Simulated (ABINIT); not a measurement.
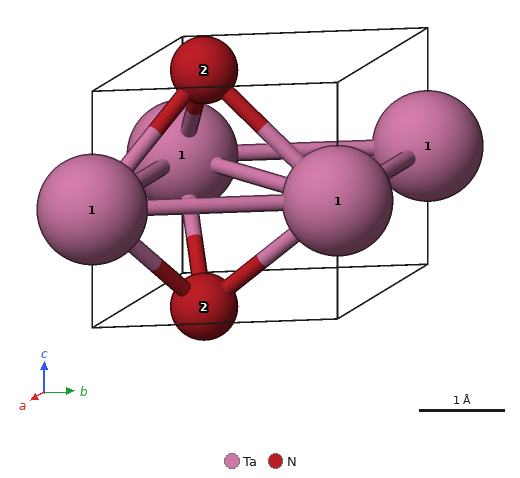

**Figure 1.** The structure (ball-and-stick view of the cell of the calculation, seen slightly off an axis; atoms are numbered from 1 in the order of the input).

**TaN: single-point calculation**

The run: single-point calculation of TaN (2 atoms in the cell). Method and program: Kohn-Sham DFT of a periodic cell, PBEsol, PseudoDojo NC SR PBEsol v0.4.1 standard, no spin polarisation (ABINIT 10.8.3).

The structure derives from an entry of the Crystallography Open Database.

The input:
```
pp_dirpath "./"
pseudos "Ta.upf, N.upf"

acell 3*1.0
rprim
     5.5520153542     0.0000000000     0.0000000000
    -2.7760076771     4.8081863389     0.0000000000
     0.0000000000     0.0000000000     5.4480804173
ntypat 2
znucl 73 7
natom 2
typat 1 2
xred
     0.0000000000     0.0000000000     0.5000000000
     0.6666666667     0.3333333333     0.0000000000

ecut 979.609905 eV

kptopt 1
ngkpt 8 8 7
nshiftk 1
shiftk 0.0 0.0 0.0

ixc -116133

nband 13
occopt 3
tsmear 0.05 eV

nstep 100
tolvrs 1.0e-10

iomode 3
prtwf 0
prtden 0
prteig 0
prtebands 0
```

Run as:
```bash
abinit run.abi > log 2>&1
```

Log:
```
.Version 10.8.3 of ABINIT
 Symmetries : space group P-6 m 2 (#187); Bravais hP (primitive hexag.)
================================================================================
 Values of the parameters that define the memory need of the present run
     intxc =       0    ionmov =       0      iscf =       7    lmnmax =       8
     lnmax =       8     mgfft =      30  mpssoang =       4    mqgrid =    3001
     natom =       2  nloc_mem =       1    nspden =       1   nspinor =       1
    nsppol =       1      nsym =      12    n1xccc =    2501    ntypat =       2
    occopt =       3   xclevel =       2
       mpw =        1525          nfft =       27000          nkpt =          40
================================================================================
================================================================================

--------------------------------------------------------------------------------
------------- Echo of variables that govern the present computation ------------
--------------------------------------------------------------------------------
 -outvars: echo values of preprocessed input variables --------
            acell      1.0000000000E+00  1.0000000000E+00  1.0000000000E+00 Bohr
              amu      1.80947900E+02  1.40067400E+01
             ecut      3.60000000E+01 Hartree
              ixc     -116133
         kptrlatt        8    0    0      0    8    0      0    0    7
          kptrlen      3.81365629E+01
            natom           2
            nband          13
            ngfft          30      30      30
             nkpt          40
            nstep         100
             nsym          12
           ntypat           2
           occopt           3
           prtden           0
        prtebands           0
           prteig           0
            prtwf           0
            rprim      5.5520153542E+00  0.0000000000E+00  0.0000000000E+00
                      -2.7760076771E+00  4.8081863389E+00  0.0000000000E+00
                       0.0000000000E+00  0.0000000000E+00  5.4480804173E+00
          spgroup         187
           tolvrs      1.00000000E-10
           tsmear      1.83746611E-03 Hartree
            typat      1  2
           xangst      0.0000000000E+00  0.0000000000E+00  1.4414999990E+00
                       1.4689999990E+00  8.4812754486E-01  0.0000000000E+00
            xcart      0.0000000000E+00  0.0000000000E+00  2.7240402086E+00
                       2.7760076771E+00  1.6027287796E+00  0.0000000000E+00
             xred      0.0000000000E+00  0.0000000000E+00  5.0000000000E-01
                       6.6666666667E-01  3.3333333333E-01  0.0000000000E+00
            znucl       73.00000    7.00000

================================================================================

 chkinp: Checking input parameters for consistency.

================================================================================
== DATASET  1 ==================================================================

--- !DatasetInfo
iteration_state: {dtset: 1, }
dimensions: {natom: 2, nkpt: 40, mband: 13, nsppol: 1, nspinor: 1, nspden: 1, mpw: 1525, }
cutoff_energies: {ecut:  36.0, pawecutdg:  -1.0, }
electrons: {nelect:   1.80000000E+01, charge:   0.00000000E+00, occopt:   3.00000000E+00, tsmear:   1.83746611E-03, }
meta: {optdriver: 0, ionmov: 0, optcell: 0, iscf: 7, paral_kgb: 0, }
...

 Real(R)+Recip(G) space primitive vectors, cartesian coordinates (Bohr,Bohr^-1):
 R(1)=  5.5520154  0.0000000  0.0000000  G(1)=  0.1801148  0.1039893  0.0000000
 R(2)= -2.7760077  4.8081863  0.0000000  G(2)=  0.0000000  0.2079786  0.0000000
 R(3)=  0.0000000  0.0000000  5.4480804  G(3)=  0.0000000  0.0000000  0.1835509
 Unit cell volume ucvol=  1.4543718E+02 bohr^3
 Angles (23,13,12)=  9.00000000E+01  9.00000000E+01  1.20000000E+02 degrees

 getcut: wavevector=  0.0000  0.0000  0.0000  ngfft=  30  30  30
         ecut(hartree)=     36.000   => boxcut(ratio)=   2.00205

--- Pseudopotential description ------------------------------------------------
- pspini: atom type   1  psp file is ./Ta.upf
12 -116133 3 -1 1432                          pspcod,pspxc,lmax,lloc,mmax
     nproj     2     2     2     2

- pspini: atom type   2  psp file is ./N.upf
12 -116133 1 -1 1058                          pspcod,pspxc,lmax,lloc,mmax
     nproj     2     2     0     0

   4.85512038E+02                                ecore*ucvol(ha*bohr**3)
--------------------------------------------------------------------------------

================================================================================

--- !BeginCycle
iteration_state: {dtset: 1, }
solver: {iscf: 7, nstep: 100, nline: 4, wfoptalg: 0, }
tolerances: {tolvrs: 1.00E-10, }
...

     iter   Etot(hartree)      deltaE(h)  residm     vres2
 ETOT  1  -75.372456846620    -7.537E+01 1.655E-01 3.613E+02
 ETOT  2  -75.287243399903     8.521E-02 5.793E-02 7.106E+02
 ETOT  3  -75.515070451555    -2.278E-01 1.398E-02 2.563E+00
 ETOT  4  -75.516098479771    -1.028E-03 4.159E-03 4.367E-02
 ETOT  5  -75.516107471103    -8.991E-06 8.308E-04 1.407E-03
 ETOT  6  -75.516108067330    -5.962E-07 1.937E-03 1.090E-04
 ETOT  7  -75.516108099163    -3.183E-08 3.669E-04 3.240E-07
 ETOT  8  -75.516108099201    -3.746E-11 3.450E-04 7.173E-08
 ETOT  9  -75.516108099228    -2.694E-11 1.217E-04 1.046E-09
 ETOT 10  -75.516108099228    -2.984E-13 1.406E-04 5.322E-12

 At SCF step   10       vres2   =  5.32E-12 < tolvrs=  1.00E-10 =>converged.

 Cartesian components of stress tensor (hartree/bohr^3)
  sigma(1 1)=  1.79321829E-04  sigma(3 2)=  0.00000000E+00
  sigma(2 2)=  1.79321829E-04  sigma(3 1)=  0.00000000E+00
  sigma(3 3)=  2.05004788E-04  sigma(2 1)=  0.00000000E+00

--- !ResultsGS
iteration_state: {dtset: 1, }
comment   : Summary of ground state results
lattice_vectors:
- [  5.5520154,   0.0000000,   0.0000000, ]
- [ -2.7760077,   4.8081863,   0.0000000, ]
- [  0.0000000,   0.0000000,   5.4480804, ]
lattice_lengths: [   5.55202,    5.55202,    5.44808, ]
lattice_angles: [ 90.000,  90.000, 120.000, ] # degrees, (23, 13, 12)
lattice_volume:   1.4543718E+02
convergence: {deltae: -2.984E-13, res2:  5.322E-12, residm:  1.406E-04, diffor: null, }
etotal    :  -7.55161081E+01
entropy   :   0.00000000E+00
fermie    :   5.50680467E-01
cartesian_stress_tensor: # hartree/bohr^3
- [  1.79321829E-04,   0.00000000E+00,   0.00000000E+00, ]
- [  0.00000000E+00,   1.79321829E-04,   0.00000000E+00, ]
- [  0.00000000E+00,   0.00000000E+00,   2.05004788E-04, ]
pressure_GPa:  -5.5277E+00
xred      :
- [  0.0000E+00,   0.0000E+00,   5.0000E-01, Ta]
- [  6.6667E-01,   3.3333E-01,   0.0000E+00,  N]
cartesian_forces: # hartree/bohr
- [ -9.69970381E-29,  -5.60012660E-29,  -0.00000000E+00, ]
- [  9.69970381E-29,   5.60012660E-29,  -0.00000000E+00, ]
force_length_stats: {min:   1.12002532E-28, max:   1.12002532E-28, mean:   1.12002532E-28, }
...

 Integrated electronic density in atomic spheres:
 ------------------------------------------------
 Atom  Sphere_radius  Integrated_density
    1        2.00000          9.26823159
    2        2.00000          5.24763405
================================================================================

 ----iterations are completed or convergence reached----

 Mean square residual over all n,k,spin=   61.369E-08; max=  14.062E-05
 reduced coordinates (array xred) for    2 atoms
       0.000000000000      0.000000000000      0.500000000000
       0.666666666667      0.333333333333      0.000000000000
 rms dE/dt=  4.3971E-28; max dE/dt=  0.0000E+00; dE/dt below (all hartree)
    1       0.000000000000      0.000000000000      0.000000000000
    2      -0.000000000000      0.000000000000      0.000000000000

 cartesian coordinates (angstrom) at end:
    1      0.00000000000000     0.00000000000000     1.44149999902310
    2      1.46899999901651     0.84812754486496     0.00000000000000

 cartesian forces (hartree/bohr) at end:
    1     -0.00000000000000    -0.00000000000000    -0.00000000000000
    2      0.00000000000000     0.00000000000000    -0.00000000000000
 frms,max,avg= 6.4664692E-29 9.6997038E-29   0.000E+00  0.000E+00  0.000E+00 h/b

 cartesian forces (eV/Angstrom) at end:
    1     -0.00000000000000    -0.00000000000000    -0.00000000000000
    2      0.00000000000000     0.00000000000000    -0.00000000000000
 frms,max,avg= 3.3251922E-27 4.9877882E-27   0.000E+00  0.000E+00  0.000E+00 e/A
 length scales=  1.000000000000  1.000000000000  1.000000000000 bohr
              =  0.529177210544  0.529177210544  0.529177210544 angstroms
 Fermi (or HOMO) energy (hartree) =   0.55068   Average Vxc (hartree)=  -0.51346
 Eigenvalues (hartree) for nkpt=  40  k points:
 kpt#   1, nband= 13, wtk=  0.00223, kpt=  0.0000  0.0000  0.0000 (reduced coord)
  -1.96853   -0.73073   -0.72116   -0.72116   -0.10396    0.37893    0.37893    0.39224
   0.43892    0.62744    0.67849    0.67851    0.69376
      occupation numbers for kpt#   1
   2.00000    2.00000    2.00000    2.00000    2.00000    2.00000    2.00000    2.00000
   2.00000    0.00000    0.00000    0.00000    0.00000
 prteigrs : prtvol=0 or 1, do not print more k-points.

--- !EnergyTerms
iteration_state     : {dtset: 1, }
comment             : Components of total free energy in Hartree
kinetic             :  2.42149433973403E+01
hartree             :  7.74833725712685E+00
xc                  : -1.77822418785679E+01
Ewald energy        : -6.15192150770389E+01
psp_core            :  3.33829371402543E+00
local_psp           : -3.50843573549171E+01
non_local_psp       :  3.56814324594347E+00
internal            : -7.55160966960879E+01
'-kT*entropy'       : -1.14031401711156E-05
total_energy        : -7.55161080992280E+01
total_energy_eV     : -2.05489798528135E+03
band_energy         : -5.44937927573302E+00
...

 Cartesian components of stress tensor (hartree/bohr^3)
  sigma(1 1)=  1.79321829E-04  sigma(3 2)=  0.00000000E+00
  sigma(2 2)=  1.79321829E-04  sigma(3 1)=  0.00000000E+00
  sigma(3 3)=  2.05004788E-04  sigma(2 1)=  0.00000000E+00

-Cartesian components of stress tensor (GPa)         [Pressure= -5.5277E+00 GPa]
- sigma(1 1)=  5.27583034E+00  sigma(3 2)=  0.00000000E+00
- sigma(2 2)=  5.27583035E+00  sigma(3 1)=  0.00000000E+00
- sigma(3 3)=  6.03144909E+00  sigma(2 1)=  0.00000000E+00

== END DATASET(S) ==============================================================
================================================================================

 -outvars: echo values of variables after computation  --------
            acell      1.0000000000E+00  1.0000000000E+00  1.0000000000E+00 Bohr
           etotal     -7.5516108099E+01
            fcart     -9.6997038062E-29 -5.6001266036E-29 -0.0000000000E+00
                       9.6997038062E-29  5.6001266036E-29 -0.0000000000E+00
            rprim      5.5520153542E+00  0.0000000000E+00  0.0000000000E+00
                      -2.7760076771E+00  4.8081863389E+00  0.0000000000E+00
                       0.0000000000E+00  0.0000000000E+00  5.4480804173E+00
           strten      1.7932182854E-04  1.7932182891E-04  2.0500478771E-04
                       0.0000000000E+00  0.0000000000E+00  0.0000000000E+00
           xangst      0.0000000000E+00  0.0000000000E+00  1.4414999990E+00
                       1.4689999990E+00  8.4812754486E-01  0.0000000000E+00
             xred      0.0000000000E+00  0.0000000000E+00  5.0000000000E-01
                       6.6666666667E-01  3.3333333333E-01  0.0000000000E+00
 Calculation completed.
```

Key numbers:

| quantity | value |
| --- | --- |
| outcome | converged |
| space group (tolerance 0.01 Å) | P-6m2 (187) |
| electrons treated | 18 |
| free energy | −2054.8980 eV |
| Fermi energy | 14.985 eV |
| gap on the k-point mesh | none (metallic) |
| pressure | −5.53 GPa |
| largest force (length of the vector) | under 0.001 eV/Å |
| hardware | 1 thread of Arm Neoverse V2, 112 GiB of memory available, shared host |
| wall time | 21 s |
| peak memory | 0.07 GiB |

Notes:

Points of doubt noted for this run: cutoff too low for stress. Spin–orbit coupling is left out, which matters for Ta. The cell is under a tension of 5.5 GPa at this level, so it is not at its equilibrium volume.
